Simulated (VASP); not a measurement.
# MgTe: band edges, masses and strain, part 6 of 7

Wanted: where the band edges of MgTe lie, how heavy the carriers are and how strain moves the gap. The start is a computed cell from the Materials Project.

VASP 6.6.1, plane waves and PAW; the level of theory is named at each step.

So far, least gap on mesh and path (eV): step 3 (bands on a dense mesh, LDA) 0.338; step 5 (bands with spin-orbit coupling, LDA, spin-orbit coupling) 0.0533; step 8 (bands on the mesh of the strain series, LDA) 0.337; step 10 (bands of the strained cell, strain hydrostatic -0.5 %, LDA) 0.346.

### Step 12. Bands of the strained cell, strain hydrostatic 0.5 %

Level of this step: LDA; plane waves and PAW (Mg, Te) (VASP).

INCAR reads:

```
SYSTEM = MgTe
PREC = Accurate
ENCUT = 400
EDIFF = 1E-06
NELM = 100
ISMEAR = 0
SIGMA = 0.02
LREAL = .FALSE.
ALGO = Normal
GGA = CA
NBANDS = 16
LORBIT = 11
LWAVE = .FALSE.
LCHARG = .FALSE.
KPAR = 4
ISIF = 2
```

POSCAR reads:

```
MgTe
1.0
    0.0000000000      2.9872569750      2.9872569750
    2.9872569750      0.0000000000      2.9872569750
    2.9872569750      2.9872569750      0.0000000000
Mg Te
1 1
Direct
    0.0000000000      0.0000000000      0.0000000000
    0.5000000000      0.5000000000      0.5000000000
```

KPOINTS reads:

```
Automatic mesh
0
Gamma
8 8 8
0 0 0
```

KPOINTS_OPT reads:

```
Line mode
16
Line-mode
Reciprocal
  0.00000000   0.00000000   0.00000000 GAMMA
  0.50000000   0.00000000   0.50000000 X

  0.50000000   0.00000000   0.50000000 X
  0.50000000   0.25000000   0.75000000 W

  0.50000000   0.25000000   0.75000000 W
  0.37500000   0.37500000   0.75000000 K

  0.37500000   0.37500000   0.75000000 K
  0.00000000   0.00000000   0.00000000 GAMMA

  0.00000000   0.00000000   0.00000000 GAMMA
  0.50000000   0.50000000   0.50000000 L

  0.50000000   0.50000000   0.50000000 L
  0.62500000   0.25000000   0.62500000 U

  0.62500000   0.25000000   0.62500000 U
  0.50000000   0.25000000   0.75000000 W

  0.50000000   0.25000000   0.75000000 W
  0.50000000   0.50000000   0.50000000 L

  0.50000000   0.50000000   0.50000000 L
  0.37500000   0.37500000   0.75000000 K

  0.62500000   0.25000000   0.62500000 U
  0.50000000   0.00000000   0.50000000 X
```

PAW data sets: Mg and Te (LDA family, release 64).

On the command line:

```bash
$ mpirun -np 4 vasp_std
```

The program printed:

```text
[... set-up lines as in an earlier step ...]
 entering main loop
       N       E                     dE             d eps       ncg     rms          rms(c)
DAV:   1     0.165180412911E+02    0.16518E+02   -0.25811E+03   936   0.312E+02
DAV:   2    -0.648112141847E+01   -0.22999E+02   -0.22003E+02  1248   0.625E+01
DAV:   3    -0.753335706275E+01   -0.10522E+01   -0.10510E+01  1200   0.133E+01
DAV:   4    -0.754463627775E+01   -0.11279E-01   -0.11279E-01  1144   0.162E+00
[...]
DAV:  10    -0.729519729709E+01    0.38681E-04   -0.12604E-04  1136   0.342E-02    0.122E-02
DAV:  11    -0.729519774803E+01   -0.45094E-06   -0.10660E-05  1240   0.117E-02    0.160E-02
DAV:  12    -0.729519758391E+01    0.16411E-06   -0.18999E-07   672   0.191E-03
   1 F= -.72951976E+01 E0= -.72951976E+01  d E =-.202853E-15
 Start KPOINTS_OPT (optional k-point list driver)
k-point batch [1-29\160]
       N       E                     dE             ncg
DAV:   1     0.705386525879E+03   -0.46797E+04      936
DAV:   2     0.691148989235E+02   -0.63627E+03     1232
DAV:   3     0.394638120069E+02   -0.29651E+02     1192
DAV:   4     0.391608598165E+02   -0.30295E+00     1208
DAV:   5     0.391558546559E+02   -0.50052E-02     1192
DAV:   6     0.391557318759E+02   -0.12278E-03     1248
DAV:   7     0.391557283963E+02   -0.34796E-05     1144
DAV:   8     0.391557282846E+02   -0.11172E-06     1040
[...]
k-point batch [146-160\160]
       N       E                     dE             ncg
DAV:   1     0.350288283375E+04   -0.34560E+04      496
DAV:   2     0.320477948588E+04   -0.29810E+03      616
DAV:   3     0.319426497147E+04   -0.10515E+02      688
DAV:   4     0.319412548269E+04   -0.13949E+00      552
DAV:   5     0.319412242507E+04   -0.30576E-02      688
DAV:   6     0.319412232978E+04   -0.95294E-04      584
DAV:   7     0.319412232656E+04   -0.32188E-05      688
DAV:   8     0.319412232647E+04   -0.90114E-07      456
```

Run time: 19 s. Hardware: 4 MPI ranks of Intel Xeon Platinum 8259CL at 2.50GHz (Skylake/Cascade Lake), shared host; peak memory 0.6 GiB.

Parts of OUTCAR (step 12):

```text
  Total       -1.0502111     -1.0502111     -1.0502111     -0.0000000     -0.0000000     -0.0000000
  in kB      -31.5601777    -31.5601777    -31.5601777     -0.0000000     -0.0000000     -0.0000000
  external PRESSURE =     -31.5601777 kB  Pullay stress =       0.0000000 kB

 POSITION                                       TOTAL-FORCE (eV/Angst)
 -----------------------------------------------------------------------------------
      0.00000      0.00000      0.00000         0.000000     -0.000000      0.000000
      2.98726      2.98726      2.98726        -0.000000      0.000000     -0.000000
 -----------------------------------------------------------------------------------
    total drift:                                0.000000      0.000000      0.000000

  FREE ENERGIE OF THE ION-ELECTRON SYSTEM (eV)
  ---------------------------------------------------
  free  energy   TOTEN  =        -7.2951975839 eV

  energy  without entropy=       -7.2951975839  energy(sigma->0) =       -7.29519758

[... 2 parts as in an earlier step ...]

[... 1 further part left out ...]
[key lines of the parts left out:]
E-fermi :   4.3707
```

The run ends at a pressure of -3.16 GPa.

### Step 13. Strained cell, atoms relaxed, strain along x -0.5 %

Edit INCAR of step 12 so:

```diff
@@ -10,3 +10,3 @@
 GGA = CA
-NBANDS = 16
+NBANDS = 10
 LORBIT = 11
@@ -15,2 +15,5 @@
 KPAR = 4
+IBRION = 2
+NSW = 30
 ISIF = 2
+EDIFFG = -0.003
```

POSCAR reads:

```
MgTe
1.0
    0.0000000000      2.9723950000      2.9723950000
    2.9575330250      0.0000000000      2.9723950000
    2.9575330250      2.9723950000      0.0000000000
Mg Te
1 1
Direct
    0.0000000000      0.0000000000      0.0000000000
    0.5000000000      0.5000000000      0.5000000000
```

KPOINTS is that of step 12.

On the command line:

```bash
$ mpirun -np 4 vasp_std
```

The program printed:

```text
[... set-up lines as in an earlier step ...]
 entering main loop
       N       E                     dE             d eps       ncg     rms          rms(c)
DAV:   1     0.167146354117E+02    0.16715E+02   -0.27244E+03  1188   0.489E+02
DAV:   2    -0.643336947877E+01   -0.23148E+02   -0.22068E+02  1484   0.791E+01
DAV:   3    -0.754269660470E+01   -0.11093E+01   -0.11073E+01  1466   0.192E+01
DAV:   4    -0.755439002160E+01   -0.11693E-01   -0.11693E-01  1410   0.234E+00
[...]
DAV:  10    -0.731310500502E+01    0.52548E-05   -0.24059E-05  1334   0.249E-02    0.312E-02
DAV:  11    -0.731310400012E+01    0.10049E-05   -0.61276E-06  1312   0.112E-02    0.155E-02
DAV:  12    -0.731310390034E+01    0.99778E-07   -0.22504E-07   740   0.276E-03
   1 F= -.73131039E+01 E0= -.73131039E+01  d E =-.731310E+01
[...]
reached required accuracy - stopping structural energy minimisation
```

Elapsed: 6.2 s, on 4 MPI ranks; peak memory 0.57 GiB.

From OUTCAR (step 13):

```text
  Total       -0.6895391     -0.7920623     -0.7920623      0.0000000      0.0000000      0.0000000
  in kB      -21.1396033    -24.2827177    -24.2827177      0.0000000      0.0000000      0.0000000
  external PRESSURE =     -23.2350129 kB  Pullay stress =       0.0000000 kB

 POSITION                                       TOTAL-FORCE (eV/Angst)
 -----------------------------------------------------------------------------------
      0.00000      0.00000      0.00000         0.000000      0.000000     -0.000000
      2.95753      2.97240      2.97240        -0.000000      0.000000      0.000000
 -----------------------------------------------------------------------------------
    total drift:                                0.000000      0.000000      0.000000

  FREE ENERGIE OF THE ION-ELECTRON SYSTEM (eV)
  ---------------------------------------------------
  free  energy   TOTEN  =        -7.3131039003 eV

  energy  without entropy=       -7.3131039003  energy(sigma->0) =       -7.31310390

[... 1 part as in an earlier step ...]

[... 3 further parts left out ...]
[key lines of the parts left out:]
E-fermi :   4.6228
```

The run keeps the 16 symmetry operations of its start, so it cannot find a distortion of lower symmetry.

The forces vanish from the start, and no atom moves.

### Step 14. Bands of the strained cell, strain along x -0.5 %

Edit INCAR of step 13 so:

```diff
@@ -10,3 +10,3 @@
 GGA = CA
-NBANDS = 10
+NBANDS = 16
 LORBIT = 11
@@ -15,5 +15,2 @@
 KPAR = 4
-IBRION = 2
-NSW = 30
 ISIF = 2
-EDIFFG = -0.003
```

POSCAR is that of step 13.

KPOINTS is that of step 13.

KPOINTS_OPT reads:

```
Line mode
16
Line-mode
Reciprocal
  0.00000000   0.00000000   0.00000000 GAMMA
  0.50000000   0.00000000   0.50000000 X

  0.50000000   0.00000000   0.50000000 X
  0.75251888   0.25251888   0.50000000 Y

  0.75251888   0.25251888   0.50000000 Y
  0.75251888   0.37625944   0.37625944 S

  0.75251888   0.37625944   0.37625944 S
  0.00000000   0.00000000   0.00000000 GAMMA

  0.00000000   0.00000000   0.00000000 GAMMA
  0.00000000  -0.50000000  -0.50000000 Z

  0.00000000  -0.50000000  -0.50000000 Z
  0.24748112  -0.37625944  -0.37625944 S1

  0.24748112  -0.37625944  -0.37625944 S1
  0.50000000   0.00000000   0.00000000 N

  0.50000000   0.00000000   0.00000000 N
  0.50000000  -0.25000000   0.25000000 P

  0.50000000  -0.25000000   0.25000000 P
  0.24748112  -0.50000000  -0.25251888 Y1

  0.24748112  -0.50000000  -0.25251888 Y1
  0.00000000  -0.50000000  -0.50000000 Z

  0.50000000   0.00000000   0.50000000 X
  0.50000000  -0.25000000   0.25000000 P
```

On the command line:

```bash
$ mpirun -np 4 vasp_std
```

The program printed:

```text
[... set-up lines as in an earlier step ...]
 entering main loop
       N       E                     dE             d eps       ncg     rms          rms(c)
DAV:   1     0.160057871782E+02    0.16006E+02   -0.25985E+03  1936   0.311E+02
DAV:   2    -0.654676480552E+01   -0.22553E+02   -0.21467E+02  2576   0.635E+01
DAV:   3    -0.754447541174E+01   -0.99771E+00   -0.99660E+00  2384   0.131E+01
DAV:   4    -0.755446317980E+01   -0.99878E-02   -0.99874E-02  2464   0.154E+00
[...]
DAV:  10    -0.731310380066E+01    0.35962E-04   -0.11334E-04  2360   0.329E-02    0.132E-02
DAV:  11    -0.731310416826E+01   -0.36759E-06   -0.10414E-05  2504   0.114E-02    0.166E-02
DAV:  12    -0.731310399231E+01    0.17595E-06   -0.20103E-07  1432   0.193E-03
   1 F= -.73131040E+01 E0= -.73131040E+01  d E =-.196568E-27
 Start KPOINTS_OPT (optional k-point list driver)
k-point batch [1-59\176]
       N       E                     dE             ncg
DAV:   1     0.135667657909E+04   -0.10706E+05     1928
DAV:   2     0.103361377386E+03   -0.12533E+04     2536
DAV:   3     0.515666229511E+02   -0.51795E+02     2480
DAV:   4     0.510187359740E+02   -0.54789E+00     2328
DAV:   5     0.510080771074E+02   -0.10659E-01     2528
DAV:   6     0.510078064551E+02   -0.27065E-03     2424
DAV:   7     0.510077987360E+02   -0.77191E-05     2472
DAV:   8     0.510077985313E+02   -0.20469E-06     1824
[...]
k-point batch [119-176\176]
       N       E                     dE             ncg
DAV:   1     0.140595466673E+04   -0.12774E+05     1896
DAV:   2     0.189167583060E+03   -0.12168E+04     2480
DAV:   3     0.144595219735E+03   -0.44572E+02     2504
DAV:   4     0.144054509934E+03   -0.54071E+00     2208
DAV:   5     0.144043028700E+03   -0.11481E-01     2448
DAV:   6     0.144042718448E+03   -0.31025E-03     2248
DAV:   7     0.144042709104E+03   -0.93440E-05     2488
DAV:   8     0.144042708877E+03   -0.22747E-06     1576
```

The job ended after 22 s (4 MPI ranks; peak memory 0.67 GiB).

Parts of OUTCAR (step 14):

```text
  Total       -0.6875627     -0.7900962     -0.7900962      0.0000000      0.0000000      0.0000000
  in kB      -21.0790123    -24.2224426    -24.2224426      0.0000000      0.0000000      0.0000000
  external PRESSURE =     -23.1746325 kB  Pullay stress =       0.0000000 kB

 POSITION                                       TOTAL-FORCE (eV/Angst)
 -----------------------------------------------------------------------------------
      0.00000      0.00000      0.00000        -0.000000      0.000000      0.000000
      2.95753      2.97240      2.97240         0.000000     -0.000000     -0.000000
 -----------------------------------------------------------------------------------
    total drift:                                0.000000      0.000000      0.000000

  FREE ENERGIE OF THE ION-ELECTRON SYSTEM (eV)
  ---------------------------------------------------
  free  energy   TOTEN  =        -7.3131039923 eV

  energy  without entropy=       -7.3131039923  energy(sigma->0) =       -7.31310399

[... 1 part as in an earlier step ...]

[... 2 further parts left out ...]
[key lines of the parts left out:]
E-fermi :   4.6485
```

The electronic bands at the labelled points (eV, zero at the valence-band top; v1 is the highest filled band, c1 the lowest empty one):

```tsv
point	v3	v2	v1	c1	c2	c3	c4
Γ	-0.03	0.00	0.00	2.05	5.96	5.96	6.00
X	-4.13	-1.86	-1.81	0.34	3.05	9.87	10.02
Y	-3.29	-3.26	-2.78	3.16	5.18	6.29	6.41
S	-3.69	-3.41	-1.49	1.61	5.11	7.07	8.38
Γ	-0.03	0.00	0.00	2.05	5.96	5.96	6.00
Z	-4.13	-1.86	-1.86	0.31	3.04	9.92	9.92
S1	-3.69	-3.41	-1.49	1.61	5.11	7.07	8.38
N	-4.91	-0.53	-0.52	3.10	4.36	4.40	5.95
P	-3.26	-3.26	-2.82	3.22	5.22	6.40	6.40
Y1	-3.29	-3.26	-2.78	3.16	5.18	6.29	6.41
Z	-4.13	-1.86	-1.86	0.31	3.04	9.92	9.92
jump to X	-4.13	-1.86	-1.81	0.34	3.05	9.87	10.02
P	-3.26	-3.26	-2.82	3.22	5.22	6.40	6.40
```

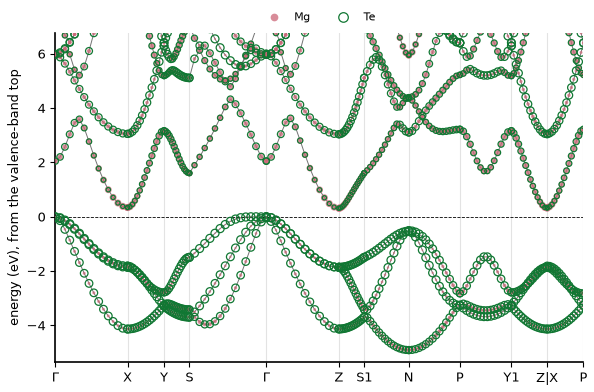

Electronic bands along the path; dots are coloured as in the legend, and their area grows with the weight.

For the least gap on mesh and path, step 8 gave 0.337 eV; this run, with strain along x -0.5 %, gives 0.315 eV.

### Step 15. Strained cell, atoms relaxed, strain along x 0.5 %

Edit INCAR of step 14 so:

```diff
@@ -10,3 +10,3 @@
 GGA = CA
-NBANDS = 16
+NBANDS = 10
 LORBIT = 11
@@ -15,2 +15,5 @@
 KPAR = 4
+IBRION = 2
+NSW = 30
 ISIF = 2
+EDIFFG = -0.003
```

POSCAR reads:

```
MgTe
1.0
    0.0000000000      2.9723950000      2.9723950000
    2.9872569750      0.0000000000      2.9723950000
    2.9872569750      2.9723950000      0.0000000000
Mg Te
1 1
Direct
    0.0000000000      0.0000000000      0.0000000000
    0.5000000000      0.5000000000      0.5000000000
```

KPOINTS is that of step 14.

On the command line:

```bash
$ mpirun -np 4 vasp_std
```

The program printed:

```text
[... set-up lines as in an earlier step ...]
 entering main loop
       N       E                     dE             d eps       ncg     rms          rms(c)
DAV:   1     0.160172538539E+02    0.16017E+02   -0.28483E+03  1196   0.501E+02
DAV:   2    -0.650996645434E+01   -0.22527E+02   -0.21482E+02  1436   0.764E+01
DAV:   3    -0.754038785707E+01   -0.10304E+01   -0.10288E+01  1524   0.187E+01
DAV:   4    -0.755017867755E+01   -0.97908E-02   -0.97904E-02  1452   0.215E+00
[...]
DAV:  10    -0.730479712462E+01    0.58800E-05   -0.27051E-05  1320   0.261E-02    0.305E-02
DAV:  11    -0.730479611561E+01    0.10090E-05   -0.63993E-06  1318   0.114E-02    0.154E-02
DAV:  12    -0.730479600793E+01    0.10768E-06   -0.24031E-07   758   0.283E-03
   1 F= -.73047960E+01 E0= -.73047960E+01  d E =-.730480E+01
[...]
reached required accuracy - stopping structural energy minimisation
```

Run time: 5.6 s. Hardware: 4 MPI ranks; peak memory 0.58 GiB.

OUTCAR, selected parts (step 15):

```text
  Total       -0.9704069     -0.8747311     -0.8747311      0.0000000      0.0000000      0.0000000
  in kB      -29.4543088    -26.5503069    -26.5503069      0.0000000      0.0000000      0.0000000
  external PRESSURE =     -27.5183075 kB  Pullay stress =       0.0000000 kB

 POSITION                                       TOTAL-FORCE (eV/Angst)
 -----------------------------------------------------------------------------------
      0.00000      0.00000      0.00000        -0.000000      0.000000     -0.000000
      2.98726      2.97240      2.97240         0.000000     -0.000000      0.000000
 -----------------------------------------------------------------------------------
    total drift:                                0.000000      0.000000      0.000000

  FREE ENERGIE OF THE ION-ELECTRON SYSTEM (eV)
  ---------------------------------------------------
  free  energy   TOTEN  =        -7.3047960079 eV

  energy  without entropy=       -7.3047960079  energy(sigma->0) =       -7.30479601

[... 2 parts as in an earlier step ...]

[... 2 further parts left out ...]
[key lines of the parts left out:]
E-fermi :   4.5279
```

The forces vanish from the start, and no atom moves.

### Step 16. Bands of the strained cell, strain along x 0.5 %

Edit INCAR of step 15 so:

```diff
@@ -10,3 +10,3 @@
 GGA = CA
-NBANDS = 10
+NBANDS = 16
 LORBIT = 11
@@ -15,5 +15,2 @@
 KPAR = 4
-IBRION = 2
-NSW = 30
 ISIF = 2
-EDIFFG = -0.003
```

POSCAR is that of step 15.

KPOINTS is that of step 15.

KPOINTS_OPT reads:

```
Line mode
16
Line-mode
Reciprocal
  0.00000000   0.00000000   0.00000000 GAMMA
  0.50000000   0.00000000   0.50000000 X

  0.50000000   0.00000000   0.50000000 X
  0.25248137  -0.24751863   0.50000000 Y

  0.25248137  -0.24751863   0.50000000 Y
  0.00000000  -0.37375931   0.37375931 S

  0.00000000  -0.37375931   0.37375931 S
  0.00000000   0.00000000   0.00000000 GAMMA

  0.00000000   0.00000000   0.00000000 GAMMA
  0.00000000   0.50000000   0.50000000 Z

  0.00000000   0.50000000   0.50000000 Z
  0.00000000   0.37375931   0.62624069 S1

  0.00000000   0.37375931   0.62624069 S1
  0.00000000   0.00000000   0.50000000 N

  0.00000000   0.00000000   0.50000000 N
  0.50000000   0.25000000   0.75000000 P

  0.50000000   0.25000000   0.75000000 P
  0.25248137   0.50000000   0.75248137 Y1

  0.25248137   0.50000000   0.75248137 Y1
  0.00000000   0.50000000   0.50000000 Z

  0.50000000   0.00000000   0.50000000 X
  0.50000000   0.25000000   0.75000000 P
```

On the command line:

```bash
$ mpirun -np 4 vasp_std
```

The program printed:

```text
[... set-up lines as in an earlier step ...]
 entering main loop
       N       E                     dE             d eps       ncg     rms          rms(c)
DAV:   1     0.166972495077E+02    0.16697E+02   -0.24451E+03  1904   0.302E+02
DAV:   2    -0.647193220031E+01   -0.23169E+02   -0.21874E+02  2528   0.641E+01
DAV:   3    -0.753912729515E+01   -0.10672E+01   -0.10657E+01  2440   0.133E+01
DAV:   4    -0.755013606143E+01   -0.11009E-01   -0.11008E-01  2376   0.162E+00
[...]
DAV:  10    -0.730479584981E+01    0.37833E-04   -0.12161E-04  2360   0.339E-02    0.128E-02
DAV:  11    -0.730479627529E+01   -0.42548E-06   -0.10593E-05  2576   0.116E-02    0.162E-02
DAV:  12    -0.730479610466E+01    0.17063E-06   -0.19553E-07  1424   0.192E-03
   1 F= -.73047961E+01 E0= -.73047961E+01  d E =-.645608E-25
 Start KPOINTS_OPT (optional k-point list driver)
k-point batch [1-59\176]
       N       E                     dE             ncg
DAV:   1     0.134285813174E+04   -0.10464E+05     1920
DAV:   2     0.712847006481E+02   -0.12716E+04     2496
DAV:   3     0.190822895177E+02   -0.52202E+02     2480
DAV:   4     0.185265306536E+02   -0.55576E+00     2360
DAV:   5     0.185160211648E+02   -0.10509E-01     2616
DAV:   6     0.185157560141E+02   -0.26515E-03     2400
DAV:   7     0.185157483283E+02   -0.76858E-05     2544
DAV:   8     0.185157481272E+02   -0.20112E-06     1720
[...]
k-point batch [119-176\176]
       N       E                     dE             ncg
DAV:   1     0.138317792272E+04   -0.13647E+05     1872
DAV:   2     0.200883592078E+03   -0.11823E+04     2576
DAV:   3     0.158053876165E+03   -0.42830E+02     2392
DAV:   4     0.157506700173E+03   -0.54718E+00     2336
DAV:   5     0.157494500740E+03   -0.12199E-01     2384
DAV:   6     0.157494160854E+03   -0.33989E-03     2304
DAV:   7     0.157494150687E+03   -0.10167E-04     2336
DAV:   8     0.157494150440E+03   -0.24710E-06     1624
```

It took 21 s on 4 MPI ranks; peak memory 0.68 GiB; 72 s of CPU time.

From OUTCAR (step 16):

```text
  Total       -0.9683725     -0.8726898     -0.8726898      0.0000000      0.0000000     -0.0000000
  in kB      -29.3925599    -26.4883474    -26.4883474      0.0000000      0.0000000     -0.0000000
  external PRESSURE =     -27.4564182 kB  Pullay stress =       0.0000000 kB

 POSITION                                       TOTAL-FORCE (eV/Angst)
 -----------------------------------------------------------------------------------
      0.00000      0.00000      0.00000         0.000000     -0.000000     -0.000000
      2.98726      2.97240      2.97240        -0.000000      0.000000      0.000000
 -----------------------------------------------------------------------------------
    total drift:                                0.000000      0.000000      0.000000

  FREE ENERGIE OF THE ION-ELECTRON SYSTEM (eV)
  ---------------------------------------------------
  free  energy   TOTEN  =        -7.3047961047 eV

  energy  without entropy=       -7.3047961047  energy(sigma->0) =       -7.30479610

[... 2 parts as in an earlier step ...]

[... 1 further part left out ...]
[key lines of the parts left out:]
E-fermi :   4.5597
```

The run ends at a pressure of -2.75 GPa.

### Step 17. Deformation of the gap

This step: gap under strain, LDA; plane waves and PAW (VASP 6.6.1).

The slopes are differences of the gaps above.

No new run; the numbers come from the runs before.

Linear strain along the axis, or along all three; slopes differ where strain splits an edge or moves it to another point. Gap under strain:

```tsv
strain	gap at -0.5 % (eV)	gap unstrained (eV)	gap at +0.5 % (eV)	slope under compression (eV per unit strain)	slope under tension (eV per unit strain)
hydrostatic	0.3457	0.3368	0.3277	-1.78	-1.82
along x	0.3149	0.3368	0.313	4.38	-4.76
```

[end of part 6 of 7]

[Lines on the potential files, build, host, timing and source positions are cut from VASP's logs without a mark.]

[Logs are printed without paths, hosts, clocks, repeated set-up lines and the standing remarks that a program may print on its own settings, such as how far it seeks lower states.]

[Hosts, paths, dates, database ids (printed as entryN), source tags and the programs' standing remarks are cut or masked in the printed files.]

[In band tables of VASP the shares of atoms and orbitals are scaled to a sum of 1 inside the atoms' spheres.]
